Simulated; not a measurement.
# Which axis? Three views of EuRh₂As₂

EuRh₂As₂ in the tetragonal space group I4/mmm; a = 4.000 Å and c = 11.297 Å. Cell and atoms were relaxed with PBEsol.

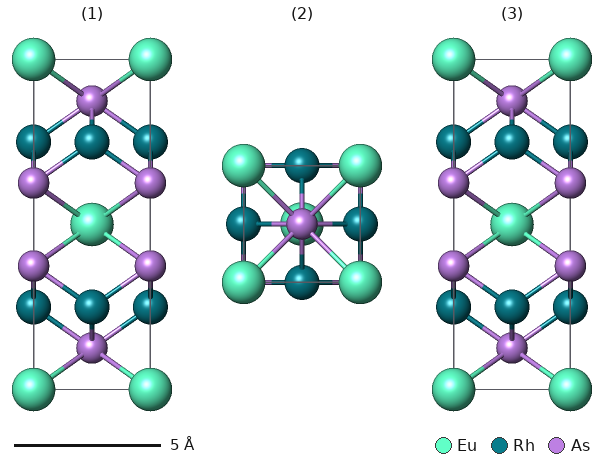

## Exercises

1. Which panel looks down c?

## Answers

1. Panel (2). Down c the outline of a tetragonal cell is a square, 4.00 Å on a side. The other two show rectangles of 4.00 by 11.30 Å.

Atoms that lie behind one another merge in such a view: the 27 balls drawn show at 17 places down a, 17 places down b and 9 places down c.

Run time: 9.4 min on 4 threads of Arm Neoverse V1, shared host (cell relaxation, PBEsol, spin-polarised, EuAs2Rh2, 10 atoms, k-mesh 10×10×10, cutoff 420 eV).
